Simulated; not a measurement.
**AlNH (doublet): correlated methods under varied settings at distance N2–H3 = 1.110 Å**

Aim: run AlNH (doublet) at one geometry under a spread of methods and options, and see what each costs and gives.

Method: the settings change from run to run; program: unnamed code, Gaussian basis.

18 further runs of the same task are left out: 1 for a mislabelled method, 1 for a known fault of the program, 15 that didn't finish, 1 set aside as unsound or not needed.

### 1 What is computed

The geometry derives from a PBE0/def2-TZVP stationary point (not a proven minimum). One bond is set to the value named and the two fragments are kept rigid.

3 atoms, charge 0, spin multiplicity 2.

Atoms are counted from 1 here; the program's logs count them from 0.

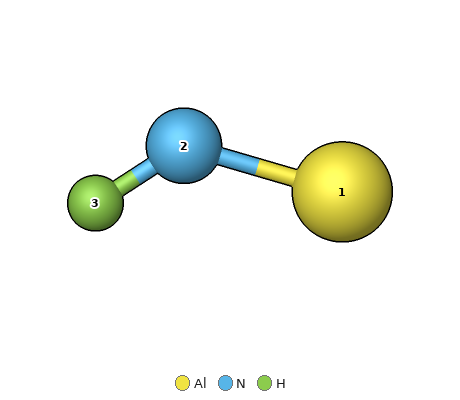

The geometry (aluminium yellow, nitrogen blue, hydrogen green); atoms are numbered from 1 in the order of the file.

### 2 CCSDT(Q)/B on UHF/cc-pVDZ

Input file in.yaml:

```yaml
crystal:
  periodic: [false, false, false]
  atoms:
    - {symbol: Al, position_ang: [0.000000, 0.031096, 0.638125]}
    - {symbol: N, position_ang: [0.000000, -0.108241, -1.093705]}
    - {symbol: H, position_ang: [0.000000, 0.671751, -1.883459]}
basis:
  gaussian: {orbitals: cc-pVDZ}
magnetization: {spin_polarized: true, initial_magnetization: 1}
correlation: {method: ccsdt_q_b, electrons: outside_noble_gas, diis_vectors: 4}
accuracy: high
```

The run is started by

```
dft run in.yaml --threads 1 --pin off --events-out ev --progress --plain --max-ram 2393MiB
```

Log:

```text
Functional definition: HF
  name "HF"
  cite "Fock, Z. Phys. 61, 126 (1930) doi:10.1007/BF01340294"
  parent pbe
  exchange = exact_x
  correlation = 0
760 factors; integrals over basis functions are off by at most 3.9e-9 eV
mean field evaluation 1: about -8072.8348 eV, gradient 3.0e1 eV
mean field evaluation 2: about -8072.8653 eV, gradient 3.0e1 eV
mean field evaluation 4: about -8077.9534 eV, gradient 3.0e0 eV
mean field evaluation 8: about -8078.8042 eV, gradient 7.8e-1 eV
mean field evaluation 16: about -8078.8542 eV, gradient 1.2e-6 eV
mean field evaluation 32: about -8078.8998 eV, gradient 5.6e-2 eV
mean field evaluation 64: about -8078.8542 eV, gradient 7.5e-4 eV
mean field evaluation 96: about -8068.5594 eV, gradient 1.9e1 eV
mean field evaluation 128: about -8076.6613 eV, gradient 1.3e-8 eV
mean field evaluation 160: about -8078.8683 eV, gradient 2.0e-8 eV
mean field evaluation 192: about -8076.6613 eV, gradient 1.9e-8 eV
mean field evaluation 224: about -8078.8542 eV, gradient 2.2e-8 eV
mean field evaluation 256: about -8078.8492 eV, gradient 2.9e-1 eV
mean field evaluation 288: about -8077.9252 eV, gradient 4.1e0 eV
mean field evaluation 320: about -8071.8822 eV, gradient 9.9e0 eV
mean field evaluation 352: about -8078.8683 eV, gradient 4.1e-6 eV
mean field evaluation 384: about -8078.8819 eV, gradient 7.7e-2 eV
mean field evaluation 416: about -8078.8542 eV, gradient 1.8e-4 eV
mean field evaluation 448: about -8077.4110 eV, gradient 1.2e0 eV
mean field evaluation 480: about -8077.8291 eV, gradient 1.7e-1 eV
mean field evaluation 512: about -8071.7875 eV, gradient 1.2e1 eV
mean field evaluation 544: about -8078.8377 eV, gradient 3.1e-1 eV
mean field evaluation 576: about -8077.8111 eV, gradient 4.1e-1 eV
mean field evaluation 608: about -8075.4227 eV, gradient 4.4e-4 eV
mean field evaluation 640: about -8075.2893 eV, gradient 3.1e-3 eV
mean field evaluation 672: about -8074.4118 eV, gradient 4.0e-4 eV
mean field evaluation 704: about -8077.5413 eV, gradient 1.3e-2 eV
mean field evaluation 736: about -8077.5420 eV, gradient 3.2e-2 eV
mean field evaluation 768: about -8076.0653 eV, gradient 4.0e-1 eV
mean field evaluation 800: about -8075.2097 eV, gradient 4.6e-2 eV
mean field evaluation 832: about -8074.2149 eV, gradient 9.0e0 eV
mean field evaluation 864: about -8072.4476 eV, gradient 1.5e0 eV
mean field evaluation 896: about -8074.8675 eV, gradient 7.2e0 eV
mean field evaluation 928: about -8072.8568 eV, gradient 1.0e0 eV
mean field evaluation 960: about -8078.8683 eV, gradient 4.6e-3 eV
mean field evaluation 992: about -8078.8671 eV, gradient 7.4e-2 eV
mean field evaluation 1024: about -8076.0955 eV, gradient 3.5e0 eV
mean field evaluation 1056: about -8076.5859 eV, gradient 5.7e0 eV
mean field evaluation 1088: about -8075.3368 eV, gradient 5.2e-3 eV
mean field evaluation 1120: about -8076.6591 eV, gradient 2.5e-1 eV
mean field evaluation 1152: about -8078.8542 eV, gradient 8.6e-4 eV
mean field evaluation 1184: about -8077.2395 eV, gradient 2.4e0 eV
mean field evaluation 1216: about -8077.5413 eV, gradient 1.6e-2 eV
mean field evaluation 1248: about -8067.5226 eV, gradient 1.6e1 eV
mean field evaluation 1280: about -8077.5230 eV, gradient 3.7e-1 eV
mean field evaluation 1312: about -8077.5413 eV, gradient 1.3e-2 eV
mean field evaluation 1344: about -8075.2097 eV, gradient 4.8e-2 eV
mean field evaluation 1376: about -8075.0172 eV, gradient 1.1e1 eV
mean field evaluation 1408: about -8077.8730 eV, gradient 2.1e0 eV
mean field evaluation 1440: about -8071.9976 eV, gradient 1.2e1 eV
mean field evaluation 1472: about -8077.8349 eV, gradient 2.1e-2 eV
mean field evaluation 1504: about -8069.3497 eV, gradient 6.8e0 eV
mean field evaluation 1536: about -8078.8674 eV, gradient 7.0e-2 eV
mean field evaluation 1568: about -8073.5797 eV, gradient 5.8e0 eV
mean field evaluation 1600: about -8075.2057 eV, gradient 4.0e0 eV
mean field evaluation 1632: about -8074.2082 eV, gradient 3.0e-1 eV
mean field evaluation 1664: about -8072.9658 eV, gradient 8.0e0 eV
mean field evaluation 1696: about -8077.7617 eV, gradient 3.1e-4 eV
mean field -8078.89988859 eV, -296.8940948308 hartree, gradient 2.2e-8 eV, S^2 0.926300; 21 other end points of the search recorded, 0 dependent functions left out
determinant -8078.89988859 eV, -296.8940948308 hartree, with singles and doubles -8084.60210779 eV, -297.1036475213 hartree
determinant -8078.86830791 eV, -296.8929342621 hartree, with singles and doubles -8084.55598990 eV, -297.1019527200 hartree
determinant -8078.85415360 eV, -296.8924141007 hartree, with singles and doubles -8084.68496359 eV, -297.1066924156 hartree
determinant -8077.83488661 eV, -296.8549567297 hartree, with singles and doubles -8084.18057690 eV, -297.0881565465 hartree
determinant -8077.76167869 eV, -296.8522663882 hartree, with singles and doubles -8084.44395991 eV, -297.0978356938 hartree
determinant -8076.66131534 eV, -296.8118287812 hartree, with singles and doubles -8081.53922399 eV, -296.9910886176 hartree
determinant -8076.59295445 eV, -296.8093165648 hartree, with singles and doubles -8083.04698558 eV, -297.0464978340 hartree
determinant -8076.08183884 eV, -296.7905334125 hartree, with singles and doubles -8080.97111013 eV, -296.9702108184 hartree
determinant -8075.42269726 eV, -296.7663104062 hartree, with singles and doubles -8081.11405200 eV, -296.9754638350 hartree
determinant -8078.89988859 eV, -296.8940948308 hartree, with singles and doubles -8084.67090087 eV, -297.1061756202 hartree
determinant -8078.86830791 eV, -296.8929342621 hartree, with singles and doubles -8084.55680769 eV, -297.1019827733 hartree
determinant -8078.85415360 eV, -296.8924141007 hartree, with singles and doubles -8084.71747895 eV, -297.1078873333 hartree
determinant -8077.83488661 eV, -296.8549567297 hartree, with singles and doubles -8084.40107315 eV, -297.0962596343 hartree
determinant -8077.76167869 eV, -296.8522663882 hartree, with singles and doubles -8084.54209969 eV, -297.1014422640 hartree
6 core orbitals not correlated: weight in the atoms' cores, before any rotation towards them, 1.000 or more for the frozen orbitals, at most 0.000 for the correlated occupied ones
reference -8078.85415360 eV, -296.8924141007 hartree; 5, 4 occupied and 26, 27 virtual orbitals, 760 factors
second order -4.93283889 eV of doubles, -0.00000000 eV of singles
cycle   1  -5.34365475 eV  change   -4.1e-1 eV  update   1.0e-1
cycle   2  -5.69007222 eV  change   -3.5e-1 eV  update   5.6e-2
cycle   3  -5.98206914 eV  change   -2.9e-1 eV  update   4.6e-2
cycle   4  -6.00347071 eV  change   -2.1e-2 eV  update   2.7e-2
cycle   5  -6.03272204 eV  change   -2.9e-2 eV  update   2.0e-2
cycle   6  -6.05082573 eV  change   -1.8e-2 eV  update   1.6e-2
cycle   7  -6.09611607 eV  change   -4.5e-2 eV  update   1.4e-2
cycle   8  -6.12241298 eV  change   -2.6e-2 eV  update   8.9e-3
cycle   9  -6.12465542 eV  change   -2.2e-3 eV  update   5.2e-3
cycle  10  -6.13089511 eV  change   -6.2e-3 eV  update   3.6e-3
cycle  11  -6.13656888 eV  change   -5.7e-3 eV  update   2.1e-3
cycle  12  -6.13700917 eV  change   -4.4e-4 eV  update   1.2e-3
cycle  13  -6.13824779 eV  change   -1.2e-3 eV  update   8.3e-4
cycle  14  -6.13919976 eV  change   -9.5e-4 eV  update   5.8e-4
cycle  15  -6.14036417 eV  change   -1.2e-3 eV  update   4.1e-4
cycle  16  -6.14097936 eV  change   -6.2e-4 eV  update   2.1e-4
cycle  17  -6.14127240 eV  change   -2.9e-4 eV  update   1.1e-4
cycle  18  -6.14147145 eV  change   -2.0e-4 eV  update   6.5e-5
cycle  19  -6.14146725 eV  change    4.2e-6 eV  update   4.4e-5
cycle  20  -6.14139824 eV  change    6.9e-5 eV  update   3.3e-5
cycle  21  -6.14138917 eV  change    9.1e-6 eV  update   2.1e-5
cycle  22  -6.14136966 eV  change    2.0e-5 eV  update   1.5e-5
cycle  23  -6.14136596 eV  change    3.7e-6 eV  update   8.6e-6
cycle  24  -6.14136850 eV  change   -2.5e-6 eV  update   3.9e-6
cycle  25  -6.14137087 eV  change   -2.4e-6 eV  update   2.6e-6
cycle  26  -6.14137189 eV  change   -1.0e-6 eV  update   1.7e-6
cycle  27  -6.14137164 eV  change    2.5e-7 eV  update   1.0e-6
cycle  28  -6.14137051 eV  change    1.1e-6 eV  update   7.3e-7
cycle  29  -6.14136957 eV  change    9.5e-7 eV  update   5.3e-7
cycle  30  -6.14136800 eV  change    1.6e-6 eV  update   4.3e-7
cycle  31  -6.14136729 eV  change    7.1e-7 eV  update   2.8e-7
cycle  32  -6.14136724 eV  change    5.0e-8 eV  update   1.6e-7
cycle  33  -6.14136707 eV  change    1.6e-7 eV  update   1.0e-7
cycle  34  -6.14136695 eV  change    1.2e-7 eV  update   6.3e-8
cycle  35  -6.14136696 eV  change   -1.2e-8 eV  update   4.8e-8
cycle  36  -6.14136694 eV  change    2.2e-8 eV  update   2.7e-8
cycle  37  -6.14136693 eV  change    8.9e-9 eV  update   1.5e-8
cycle  38  -6.14136693 eV  change    4.2e-9 eV  update   8.1e-9
cycle  39  -6.14136692 eV  change    4.6e-9 eV  update   5.4e-9
cycle  40  -6.14136692 eV  change   6.2e-10 eV  update   3.5e-9
cycle  41  -6.14136692 eV  change  -1.4e-10 eV  update   2.4e-9
cycle  42  -6.14136692 eV  change   -1.6e-9 eV  update   1.8e-9
cycle  43  -6.14136693 eV  change   -2.3e-9 eV  update   1.2e-9
cycle  44  -6.14136693 eV  change   -1.9e-9 eV  update  8.3e-10
cycle  45  -6.14136693 eV  change   -1.1e-9 eV  update  5.7e-10
cycle  46  -6.14136693 eV  change  -3.8e-10 eV  update  4.0e-10
perturbative correction -0.03100839 eV, -0.0011395373 hartree
Total energy: -8085.02652892 eV, -297.1192447099 hartree
```

It took 33 s on 1 thread of Arm Neoverse V1, shared host; peak memory 0.28 GiB.

From the report: ⟨S²⟩ of the determinant 0.954 (pure doublet: 0.75); correlation -6.1724 eV; T1 0.084; largest double amplitude 0.10.

### 3 MRCISD+Q(1,5)/6-31G*

Input file in.yaml:

```yaml
crystal:
  periodic: [false, false, false]
  atoms:
    - {symbol: Al, position_ang: [0.000000, 0.031096, 0.638125]}
    - {symbol: N, position_ang: [0.000000, -0.108241, -1.093705]}
    - {symbol: H, position_ang: [0.000000, 0.671751, -1.883459]}
basis:
  gaussian: {orbitals: "6-31G*"}
magnetization: {spin_polarized: false, initial_magnetization: 1}
correlation: {method: fic_mrcisd_q, electrons: outside_noble_gas, active_space: {window: {electrons: 1, orbitals: 5}, states: [{multiplicity: 2, weights: [0.5, 1]}], root: 0}}
scf: {lower_state_search: off}
```

Launched as before.

Log:

```text
Functional definition: HF
  name "HF"
  cite "Fock, Z. Phys. 61, 126 (1930) doi:10.1007/BF01340294"
  parent pbe
  exchange = exact_x
  correlation = 0
these checks for a lower state are left out or cut short: stability, starts, cluster_reference, orbital_swaps, neighbouring_geometries, increment
602 factors; integrals over basis functions are off by at most 1.7e-7 eV
mean field evaluation 1: about -8072.1363 eV, gradient 4.1e1 eV
mean field evaluation 2: about -8072.1534 eV, gradient 4.1e1 eV
mean field evaluation 4: about -8077.1706 eV, gradient 4.0e0 eV
mean field evaluation 8: about -8077.0053 eV, gradient 5.9e0 eV
mean field evaluation 16: about -8078.0863 eV, gradient 7.6e-4 eV
mean field -8078.08626262 eV, -296.8641946278 hartree, gradient 5.5e-6 eV, S^2 0.750000; 0 other end points of the search recorded, 0 dependent functions left out
reference -8078.08626262 eV, -296.8641946278 hartree; 11, 10 occupied and 25, 26 virtual orbitals, 602 factors
state -8077.15754838 eV, -296.8300650088 hartree
state -8072.97656031 eV, -296.6764165312 hartree
contracted CI cycle   1: correlation 0.00000000 eV, 0.0000000000 hartree, residual 2.19e1 eV
contracted CI cycle   2: correlation -5.68334996 eV, -0.2088592586 hartree, residual 4.75e0 eV
contracted CI cycle   3: correlation -6.08933392 eV, -0.2237788942 hartree, residual 1.30e0 eV
contracted CI cycle   4: correlation -6.13449938 eV, -0.2254386942 hartree, residual 4.72e-1 eV
contracted CI cycle   5: correlation -6.14010686 eV, -0.2256447653 hartree, residual 1.95e-1 eV
contracted CI cycle   6: correlation -6.14106292 eV, -0.2256798997 hartree, residual 8.04e-2 eV
contracted CI cycle   7: correlation -6.14124080 eV, -0.2256864366 hartree, residual 3.50e-2 eV
contracted CI cycle   8: correlation -6.14127463 eV, -0.2256876801 hartree, residual 1.56e-2 eV
contracted CI cycle   9: correlation -6.14128140 eV, -0.2256879286 hartree, residual 6.79e-3 eV
contracted CI cycle  10: correlation -6.14128268 eV, -0.2256879758 hartree, residual 3.06e-3 eV
contracted CI cycle  11: correlation -6.14128293 eV, -0.2256879850 hartree, residual 1.28e-3 eV
contracted CI cycle  12: correlation -6.14128298 eV, -0.2256879866 hartree, residual 5.58e-4 eV
contracted CI cycle  13: correlation -6.14128299 eV, -0.2256879870 hartree, residual 3.05e-4 eV
state -8077.15754838 eV, -296.8300650088 hartree; corrected -8084.14309354 eV, -297.0867790586 hartree
contracted CI cycle   1: correlation 0.00000000 eV, 0.0000000000 hartree, residual 2.14e1 eV
contracted CI cycle   2: correlation -5.80712374 eV, -0.2134078611 hartree, residual 4.70e0 eV
contracted CI cycle   3: correlation -6.31352430 eV, -0.2320177387 hartree, residual 2.08e0 eV
contracted CI cycle   4: correlation -6.45550520 eV, -0.2372354403 hartree, residual 1.19e0 eV
contracted CI cycle   5: correlation -6.49202946 eV, -0.2385776822 hartree, residual 5.82e-1 eV
contracted CI cycle   6: correlation -6.50149786 eV, -0.2389256395 hartree, residual 2.63e-1 eV
contracted CI cycle   7: correlation -6.50411078 eV, -0.2390216627 hartree, residual 1.77e-1 eV
contracted CI cycle   8: correlation -6.50517248 eV, -0.2390606791 hartree, residual 1.05e-1 eV
contracted CI cycle   9: correlation -6.50552412 eV, -0.2390736018 hartree, residual 5.39e-2 eV
contracted CI cycle  10: correlation -6.50563899 eV, -0.2390778233 hartree, residual 3.65e-2 eV
contracted CI cycle  11: correlation -6.50570065 eV, -0.2390800893 hartree, residual 2.84e-2 eV
contracted CI cycle  12: correlation -6.50574169 eV, -0.2390815975 hartree, residual 2.44e-2 eV
contracted CI cycle  13: correlation -6.50576948 eV, -0.2390826186 hartree, residual 1.92e-2 eV
contracted CI cycle  14: correlation -6.50578531 eV, -0.2390832004 hartree, residual 1.52e-2 eV
contracted CI cycle  15: correlation -6.50579444 eV, -0.2390835360 hartree, residual 1.07e-2 eV
contracted CI cycle  16: correlation -6.50579846 eV, -0.2390836837 hartree, residual 6.32e-3 eV
contracted CI cycle  17: correlation -6.50579975 eV, -0.2390837312 hartree, residual 3.69e-3 eV
contracted CI cycle  18: correlation -6.50580027 eV, -0.2390837501 hartree, residual 2.38e-3 eV
contracted CI cycle  19: correlation -6.50580045 eV, -0.2390837566 hartree, residual 1.18e-3 eV
contracted CI cycle  20: correlation -6.50580048 eV, -0.2390837579 hartree, residual 4.88e-4 eV
contracted CI cycle  21: correlation -6.50580049 eV, -0.2390837581 hartree, residual 1.99e-4 eV
contracted CI cycle  22: correlation -6.50580049 eV, -0.2390837582 hartree, residual 8.01e-5 eV
state -8072.97656031 eV, -296.6764165312 hartree; corrected -8081.20325882 eV, -296.9787421252 hartree
WARN: 3 active orbitals are nearly empty or full. The corrections depend on them more than the energy does, and are more stable in an active space without them
Total energy: -8084.14309354 eV, -297.0867790586 hartree
Checks for a lower state left out: stability, starts, cluster_reference, orbital_swaps, neighbouring_geometries, increment
```

Wall time 2 s (1 thread of Arm Neoverse V1, shared host).

From the report: 5 determinants; active occupations (of the averaged states) 0.67, 0.33, 0.00, 0.00, 0.00. The report marks this result as in doubt.

[end of part 1 of 2]
